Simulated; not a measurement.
**Molecular dynamics, with input and output: CH3F2GaO (part 1 of 2)**

- system: CH3F2GaO
- method: RKS r2SCAN/6-31G*

The geometry comes from this level: PBE0-D4/def2-TZVP. Figures and captions count atoms from 1; the log counts them from 0 in places.

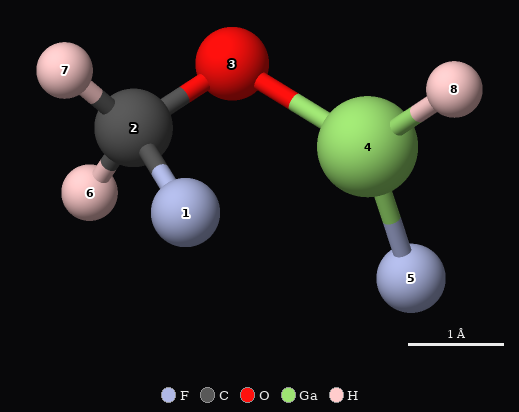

**Figure 1.** The starting structure (ball-and-stick view, seen at a tilt; atoms are numbered from 1 in the order of the input). Sticks mark near contacts. Bond lengths as drawn: C–F 1.48 Å, C–H 1.09 to 1.10 Å, C–O 1.34 Å, F–Ga 1.75 Å, Ga–H 1.54 Å and Ga–O 1.84 Å.

**Input**
```yaml
crystal:
  periodic: [false, false, false]
  atoms:
    - {symbol: F, position_ang: [-0.098618, -0.430804, 1.180110]}
    - {symbol: C, position_ang: [1.051378, 0.207393, 0.508606]}
    - {symbol: O, position_ang: [0.734426, 0.227310, -0.788214]}
    - {symbol: Ga, position_ang: [-1.042038, -0.263879, -0.792087]}
    - {symbol: F, position_ang: [-2.092937, 1.103478, -0.494279]}
    - {symbol: H, position_ang: [1.113806, 1.189226, 0.990419]}
    - {symbol: H, position_ang: [1.899751, -0.438291, 0.757324]}
    - {symbol: H, position_ang: [-1.565768, -1.594414, -1.361879]}
basis:
  gaussian: {orbitals: "6-31G*"}
hamiltonian: {xc: {name: r2SCAN}}
md: {timestep: 1 fs, n_steps: 30, ensemble: nve, temperature: 700, initial_velocities: maxwell_boltzmann, seed: 874}
```

Run on 4 threads of Intel Xeon, 15 GiB of memory available, shared host.

Launch command:
```bash
dft run in.yaml --threads 4 --pin off --events-out ev --progress --plain --max-ram 10444MiB
```

**Log**
```
Functional definition: r2SCAN
  name "r2SCAN"
  cite "Furness, Kaplan, Ning, Perdew & Sun, J. Phys. Chem. Lett. 11, 8208 (2020) doi:10.1021/acs.jpclett.0c02405"
  cite "Furness, Kaplan, Ning, Perdew & Sun, J. Phys. Chem. Lett. 11, 9248 (2020) doi:10.1021/acs.jpclett.0c03077"
  parent r2scan
  parameter k0 = 0.174
  parameter k1 = 0.065
  parameter a1 = 4.9479
  exchange = r2scan_x(k0 = k0, k1 = k1, a1 = a1)
  correlation = r2scan_c
1082 factors; their error is unknown
mean field evaluation 1: about -60928.2494 eV, gradient 6.2e1 eV
mean field evaluation 2: about -60904.1459 eV, gradient 1.3e2 eV
mean field evaluation 4: about -60934.2497 eV, gradient 8.4e0 eV
mean field evaluation 8: about -60934.3531 eV, gradient 2.2e-1 eV
mean field evaluation 16: about -60934.3052 eV, gradient 2.7e-4 eV
mean field -60934.30523715 eV, -2239.2944147098 hartree, gradient 5.4e-6 eV, S^2 0.000000; 0 other end points of the search recorded, 0 dependent functions left out
the calculation of the forces begins
reference -60934.30525574 eV, -2239.2944153930 hartree; 33, 33 occupied and 68, 68 virtual orbitals, 1082 factors
md step     0: t =     0.00 fs  T =   700.0 K  F+E_penalty+E_count = -60934.30523715 eV  E_kin = 0.542892 eV  conserved = -60933.76234516 eV  (29 SCF iters)
these checks for a lower state are left out or cut short: starts, cluster_reference, orbital_swaps, neighbouring_geometries, increment
1082 factors; their error is unknown
mean field -60934.27093650 eV, -2239.2931541842 hartree, gradient 1.6e-5 eV, S^2 0.000000; 0 other end points of the search recorded, 0 dependent functions left out
the calculation of the forces begins
reference -60934.27095514 eV, -2239.2931548690 hartree; 33, 33 occupied and 68, 68 virtual orbitals, 1082 factors
md step     1: t =     1.00 fs  T =   657.9 K  F+E_penalty+E_count = -60934.27093650 eV  E_kin = 0.510250 eV  conserved = -60933.76068653 eV  (30 SCF iters)
[... from here on the SCF iterations and repeated set-up lines of each step are left out, up to the last step ...]
md step     2: t =     2.00 fs  T =   561.5 K  F+E_penalty+E_count = -60934.19308486 eV  E_kin = 0.435499 eV  conserved = -60933.75758539 eV  (30 SCF iters)
md step     3: t =     3.00 fs  T =   469.4 K  F+E_penalty+E_count = -60934.11938487 eV  E_kin = 0.364055 eV  conserved = -60933.75532999 eV  (30 SCF iters)
md step     4: t =     4.00 fs  T =   424.6 K  F+E_penalty+E_count = -60934.08473664 eV  E_kin = 0.329296 eV  conserved = -60933.75544034 eV  (30 SCF iters)
md step     5: t =     5.00 fs  T =   425.1 K  F+E_penalty+E_count = -60934.08753246 eV  E_kin = 0.329722 eV  conserved = -60933.75781044 eV  (31 SCF iters)
md step     6: t =     6.00 fs  T =   428.8 K  F+E_penalty+E_count = -60934.09270677 eV  E_kin = 0.332589 eV  conserved = -60933.76011755 eV  (31 SCF iters)
md step     7: t =     7.00 fs  T =   397.4 K  F+E_penalty+E_count = -60934.06766742 eV  E_kin = 0.308242 eV  conserved = -60933.75942500 eV  (31 SCF iters)
md step     8: t =     8.00 fs  T =   344.7 K  F+E_penalty+E_count = -60934.02373377 eV  E_kin = 0.267369 eV  conserved = -60933.75636443 eV  (31 SCF iters)
md step     9: t =     9.00 fs  T =   319.1 K  F+E_penalty+E_count = -60934.00332985 eV  E_kin = 0.247508 eV  conserved = -60933.75582174 eV  (31 SCF iters)
md step    10: t =    10.00 fs  T =   330.2 K  F+E_penalty+E_count = -60934.01412331 eV  E_kin = 0.256079 eV  conserved = -60933.75804398 eV  (31 SCF iters)
md step    11: t =    11.00 fs  T =   343.4 K  F+E_penalty+E_count = -60934.02502352 eV  E_kin = 0.266331 eV  conserved = -60933.75869270 eV  (31 SCF iters)
md step    12: t =    12.00 fs  T =   343.8 K  F+E_penalty+E_count = -60934.02398471 eV  E_kin = 0.266640 eV  conserved = -60933.75734442 eV  (31 SCF iters)
md step    13: t =    13.00 fs  T =   351.1 K  F+E_penalty+E_count = -60934.02852034 eV  E_kin = 0.272327 eV  conserved = -60933.75619337 eV  (31 SCF iters)
md step    14: t =    14.00 fs  T =   385.5 K  F+E_penalty+E_count = -60934.05542173 eV  E_kin = 0.298982 eV  conserved = -60933.75644008 eV  (30 SCF iters)
md step    15: t =    15.00 fs  T =   441.9 K  F+E_penalty+E_count = -60934.10083413 eV  E_kin = 0.342754 eV  conserved = -60933.75808025 eV  (30 SCF iters)
md step    16: t =    16.00 fs  T =   488.9 K  F+E_penalty+E_count = -60934.13952503 eV  E_kin = 0.379188 eV  conserved = -60933.76033730 eV  (30 SCF iters)
md step    17: t =    17.00 fs  T =   486.4 K  F+E_penalty+E_count = -60934.13855837 eV  E_kin = 0.377247 eV  conserved = -60933.76131112 eV  (30 SCF iters)
md step    18: t =    18.00 fs  T =   423.4 K  F+E_penalty+E_count = -60934.08732712 eV  E_kin = 0.328396 eV  conserved = -60933.75893086 eV  (30 SCF iters)
md step    19: t =    19.00 fs  T =   346.7 K  F+E_penalty+E_count = -60934.02404879 eV  E_kin = 0.268890 eV  conserved = -60933.75515842 eV  (29 SCF iters)
md step    20: t =    20.00 fs  T =   319.8 K  F+E_penalty+E_count = -60934.00319880 eV  E_kin = 0.248037 eV  conserved = -60933.75516150 eV  (31 SCF iters)
md step    21: t =    21.00 fs  T =   345.0 K  F+E_penalty+E_count = -60934.02575597 eV  E_kin = 0.267599 eV  conserved = -60933.75815713 eV  (30 SCF iters)
md step    22: t =    22.00 fs  T =   372.2 K  F+E_penalty+E_count = -60934.04835760 eV  E_kin = 0.288678 eV  conserved = -60933.75967920 eV  (30 SCF iters)
md step    23: t =    23.00 fs  T =   368.6 K  F+E_penalty+E_count = -60934.04495524 eV  E_kin = 0.285882 eV  conserved = -60933.75907365 eV  (31 SCF iters)
md step    24: t =    24.00 fs  T =   339.7 K  F+E_penalty+E_count = -60934.02129005 eV  E_kin = 0.263439 eV  conserved = -60933.75785061 eV  (31 SCF iters)
md step    25: t =    25.00 fs  T =   306.3 K  F+E_penalty+E_count = -60933.99453545 eV  E_kin = 0.237556 eV  conserved = -60933.75697990 eV  (31 SCF iters)
md step    26: t =    26.00 fs  T =   284.0 K  F+E_penalty+E_count = -60933.97720615 eV  E_kin = 0.220286 eV  conserved = -60933.75692022 eV  (31 SCF iters)
md step    27: t =    27.00 fs  T =   273.4 K  F+E_penalty+E_count = -60933.96969335 eV  E_kin = 0.212032 eV  conserved = -60933.75766104 eV  (31 SCF iters)
md step    28: t =    28.00 fs  T =   262.7 K  F+E_penalty+E_count = -60933.96178377 eV  E_kin = 0.203708 eV  conserved = -60933.75807577 eV  (32 SCF iters)
md step    29: t =    29.00 fs  T =   249.0 K  F+E_penalty+E_count = -60933.94991452 eV  E_kin = 0.193087 eV  conserved = -60933.75682786 eV  (31 SCF iters)
these checks for a lower state are left out or cut short: starts, cluster_reference, orbital_swaps, neighbouring_geometries, increment
1082 factors; their error is unknown
mean field -60933.95301289 eV, -2239.2814707069 hartree, gradient 1.3e-5 eV, S^2 0.000000; 0 other end points of the search recorded, 0 dependent functions left out
the calculation of the forces begins
reference -60933.95303127 eV, -2239.2814713823 hartree; 33, 33 occupied and 68, 68 virtual orbitals, 1082 factors
1082 factors; their error is unknown
mean field evaluation 256: about -60933.9792 eV, gradient 3.0e0 eV
mean field -60933.95301289 eV, -2239.2814707069 hartree, gradient 1.3e-5 eV, S^2 0.000000; 1 other end points of the search recorded, 0 dependent functions left out
the calculation of the forces begins
reference -60933.95303127 eV, -2239.2814713823 hartree; 33, 33 occupied and 68, 68 virtual orbitals, 1082 factors
md step    30: t =    30.00 fs  T =   254.4 K  F+E_penalty+E_count = -60933.95301289 eV  E_kin = 0.197280 eV  conserved = -60933.75573264 eV  (29 SCF iters)
```

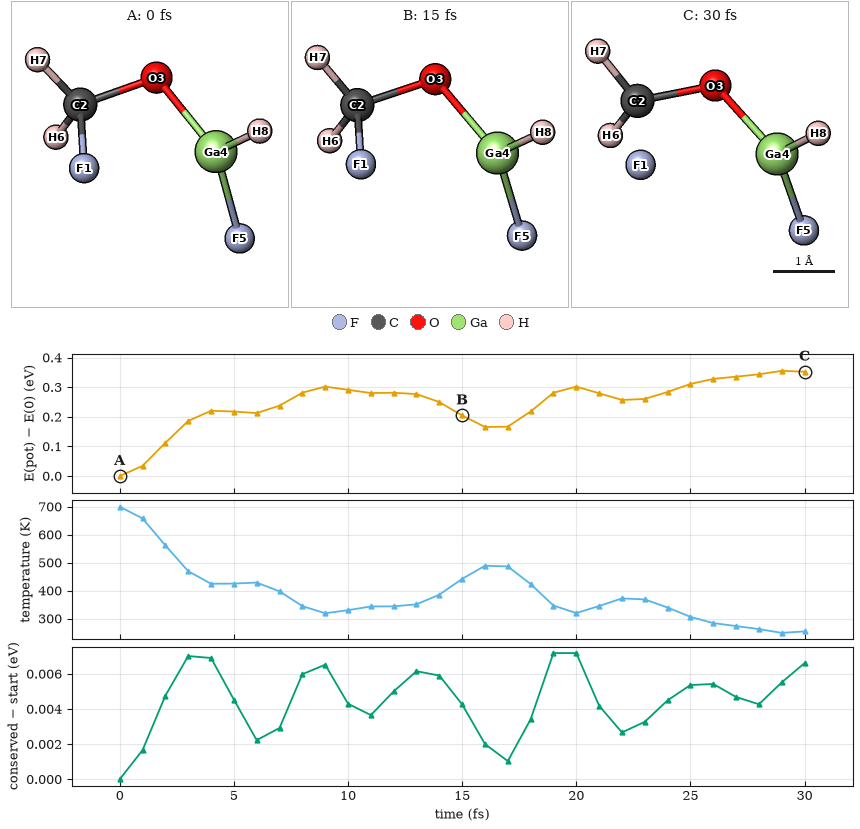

**Figure 2.** Frames of the molecular dynamics (ball-and-stick, seen at a tilt) above the curves, on which the letters mark them. The trajectory kept here has 31 frames over 30 fs. The temperature starts at 700 K, ranges from 249 to 700 K and averages 348 K over the second half. The potential energy ends 0.352 eV above its first value. The conserved quantity stays within 0.0072 eV. After an unweighted best fit of the last frame on the first, the root-mean-square displacement is 0.14 Å.

```
Total energy: -60933.95303127 eV, -2239.2814713823 hartree
Atom 0 at    -0.045636    -0.566129     1.214861 Å, force     0.601959     0.636211    -0.627227 eV/Å
Atom 1 at     1.159202     0.279952     0.493241 Å, force    -1.158193    -2.187241    -0.442065 eV/Å
Atom 2 at     0.677902     0.380553    -0.722896 Å, force     0.338393    -0.100699    -0.920142 eV/Å
Atom 3 at    -1.090355    -0.290864    -0.776709 Å, force     0.954561    -0.931733     0.730396 eV/Å
Atom 4 at    -1.998553     1.166665    -0.631667 Å, force    -0.585018     0.256199     0.019492 eV/Å
Atom 5 at     1.187824     1.172092     1.050334 Å, force    -0.112771     1.369707     1.056699 eV/Å
Atom 6 at     2.054213    -0.357663     0.648874 Å, force    -0.425859    -0.025752    -0.100591 eV/Å
Atom 7 at    -1.617324    -1.728584    -1.296250 Å, force     0.386928     0.983307     0.283439 eV/Å
Dipole moment:     0.297250    -0.285987     0.015172 e Å
```

**Trajectory as extended XYZ (Å, eV, eV/Å), 25 of the 31 frames kept, from step=0 to step=30**
```
8
Properties=species:S:1:pos:R:3:forces:R:3 step=0 time_fs=0.0 energy=-60934.30524 temperature=700.0
F    -0.0986   -0.4308    1.1801   -0.4377  -0.2029   0.1313
C     1.0514    0.2074    0.5086    0.2073   0.1041   0.1581
O     0.7344    0.2273   -0.7882    0.2367   0.0818  -0.5484
Ga   -1.0420   -0.2639   -0.7921   -0.2238   0.0772   0.2410
F    -2.0929    1.1035   -0.4943    0.0490  -0.1096  -0.0333
H     1.1138    1.1892    0.9904    0.0437   0.1145   0.0536
H     1.8998   -0.4383    0.7573    0.1180  -0.0519   0.0135
H    -1.5658   -1.5944   -1.3619    0.0067  -0.0131  -0.0157
8
Properties=species:S:1:pos:R:3:forces:R:3 step=1 time_fs=1.0 energy=-60934.27094 temperature=657.9
F    -0.0896   -0.4303    1.1794   -0.5784  -0.4261   0.2007
C     1.0479    0.1974    0.5150    0.2643   1.4529   0.3223
O     0.7375    0.2372   -0.7886    0.1080  -0.1145  -0.3188
Ga   -1.0453   -0.2672   -0.7923    0.1020   0.7702   0.4087
F    -2.0909    1.1096   -0.4986    0.0957  -0.1943  -0.0325
H     1.1030    1.2068    1.0126    0.0444  -0.6825  -0.3509
H     1.9120   -0.4183    0.7652    0.1701  -0.2502  -0.0003
H    -1.5562   -1.5639   -1.3522   -0.2062  -0.5555  -0.2291
8
Properties=species:S:1:pos:R:3:forces:R:3 step=2 time_fs=2.0 energy=-60934.19308 temperature=561.5
F    -0.0808   -0.4301    1.1788   -0.7346  -0.6520   0.2800
C     1.0446    0.1886    0.5216    0.4138   2.3885   0.3297
O     0.7407    0.2471   -0.7891   -0.0188  -0.3010  -0.0766
Ga   -1.0486   -0.2704   -0.7925    0.4200   1.4402   0.5711
F    -2.0888    1.1156   -0.5029    0.1380  -0.2768  -0.0311
H     1.0925    1.2179    1.0315    0.0660  -1.1573  -0.6028
H     1.9258   -0.4006    0.7731    0.1273  -0.3650  -0.0341
H    -1.5486   -1.5386   -1.3447   -0.4116  -1.0764  -0.4362
8
Properties=species:S:1:pos:R:3:forces:R:3 step=4 time_fs=4.0 energy=-60934.08474 temperature=424.6
F    -0.0646   -0.4307    1.1781   -1.0961  -1.0870   0.4613
C     1.0393    0.1770    0.5356    1.0123   2.9703  -0.0468
O     0.7470    0.2661   -0.7902   -0.2786  -0.6174   0.3505
Ga   -1.0549   -0.2762   -0.7926    0.8272   2.1450   0.6523
F    -2.0844    1.1272   -0.5115    0.2000  -0.4316  -0.0283
H     1.0739    1.2054    1.0509    0.1428  -1.1140  -0.6400
H     1.9558   -0.3762    0.7874   -0.2279  -0.3732  -0.1608
H    -1.5467   -1.5224   -1.3436   -0.5796  -1.4920  -0.5882
8
Properties=species:S:1:pos:R:3:forces:R:3 step=5 time_fs=5.0 energy=-60934.08753 temperature=425.1
F    -0.0572   -0.4317    1.1781   -1.2839  -1.2774   0.5495
C     1.0377    0.1748    0.5426    1.3360   2.6687  -0.4238
O     0.7499    0.2751   -0.7905   -0.4070  -0.7371   0.5090
Ga   -1.0579   -0.2787   -0.7925    0.8578   2.0270   0.5101
F    -2.0821    1.1326   -0.5159    0.2176  -0.5019  -0.0281
H     1.0664    1.1823    1.0512    0.1895  -0.6097  -0.4281
H     1.9685   -0.3694    0.7926   -0.4274  -0.3329  -0.2236
H    -1.5539   -1.5355   -1.3514   -0.4827  -1.2367  -0.4649
8
Properties=species:S:1:pos:R:3:forces:R:3 step=6 time_fs=6.0 energy=-60934.09271 temperature=428.8
F    -0.0505   -0.4334    1.1783   -1.4519  -1.4294   0.6221
C     1.0372    0.1748    0.5493    1.5668   2.0065  -0.9376
O     0.7525    0.2837   -0.7905   -0.5260  -0.8273   0.6312
Ga   -1.0608   -0.2809   -0.7923    0.8036   1.6829   0.2874
F    -2.0796    1.1378   -0.5203    0.2273  -0.5658  -0.0290
H     1.0608    1.1534    1.0474    0.2376   0.1973  -0.0628
H     1.9771   -0.3658    0.7956   -0.5570  -0.3004  -0.2638
H    -1.5657   -1.5604   -1.3637   -0.3004  -0.7638  -0.2474
```

Timing: the run behind this (8 atoms in its input) needed 33 s (wall time) on 4 threads of Intel Xeon 6975P-C. The machine was shared, so the time is rough. The program was a development build.
